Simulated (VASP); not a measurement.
# EuCd₂Sb₂: which moments are parallel?

EuCd₂Sb₂, trigonal, space group P3̄m1 (No. 164). Collinear spins, PBE+U in VASP. Arrows show the moments; their direction in space is only a way to draw them. Other atoms are drawn small. Thin lines mark a cell that repeats in the calculation.

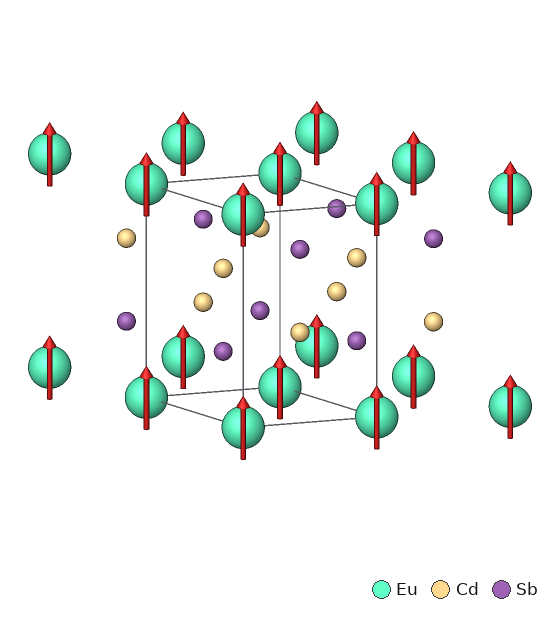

The Eu atoms carry 6.75 μB each, as VASP attributes them to the atoms. The cell that ran holds one such atom, so the moments of all Eu atoms are parallel by construction. Whether this order is the lowest in energy takes runs of other orders to tell.

Cost of the run (VASP, SCF, PBE+U, spin-polarised, EuCd2Sb2, 5 atoms, k-mesh 8×8×6, cutoff 420 eV): 2.5 min of wall time on 4 MPI ranks of Intel Xeon Platinum 8375C at 2.90GHz (Ice Lake), shared host.
